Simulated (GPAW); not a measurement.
# The Ag L₃ edge of ZnAg: what the core hole does

ZnAg, cubic, space group Pm3̄m (No. 221); a = 3.156 Å. The nearest neighbours of the Ag atom in question are eight Zn at 2.73 Å and six Ag at 3.16 Å. The Ag L₃ edge was computed with LDA in GPAW, from dipole transitions into the empty bands. Each line is drawn as a Gaussian of 2.4 eV full width that widens to 3.5 eV at 25 eV.

Both curves are for the same site and scaled to the same mean over the first 20 eV, so a change of the whole doesn't show. Each counts energy from its own Fermi level.

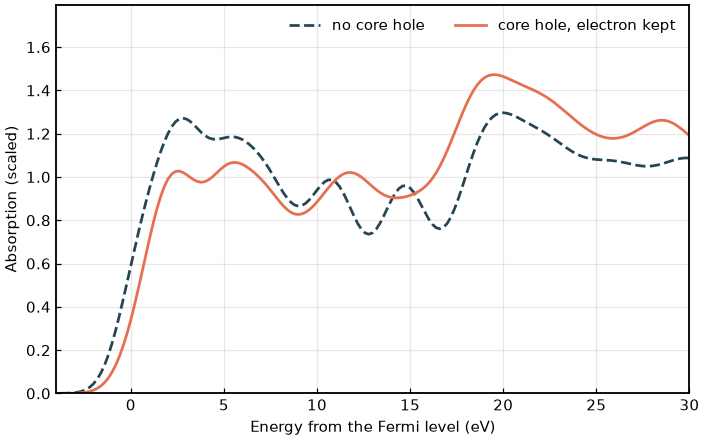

With the hole, the first 6 eV of the scaled curve hold 18 % less weight than without it. Point by point the curves differ by up to 24 % of the greatest height. In a metal the hole can pull levels below the Fermi level, where they fill and no longer absorb. Only the L₃ part is shown: the L₂ edge isn't added. With holes 7.1 Å apart the shape may not be converged with the size of the cell.

Run times and hardware (GPAW, LDA, ZnAg, cutoff 430 eV), all on 4 MPI ranks of Arm Neoverse V2, shared host:

| run | atoms | k-mesh | spectrum's k-mesh | empty bands | core hole | wall time |
| --- | --- | --- | --- | --- | --- | --- |
| SCF | 2 | 8×8×8 | – | – | – | 5.3 s |
| core-level spectrum | 2 | 11×11×11 | 6×6×6 | 22 | – | 9 s |
| core-level spectrum | 18 | 3×3×3 | 3×3×3 | 171 | XCH | 2.9 min |
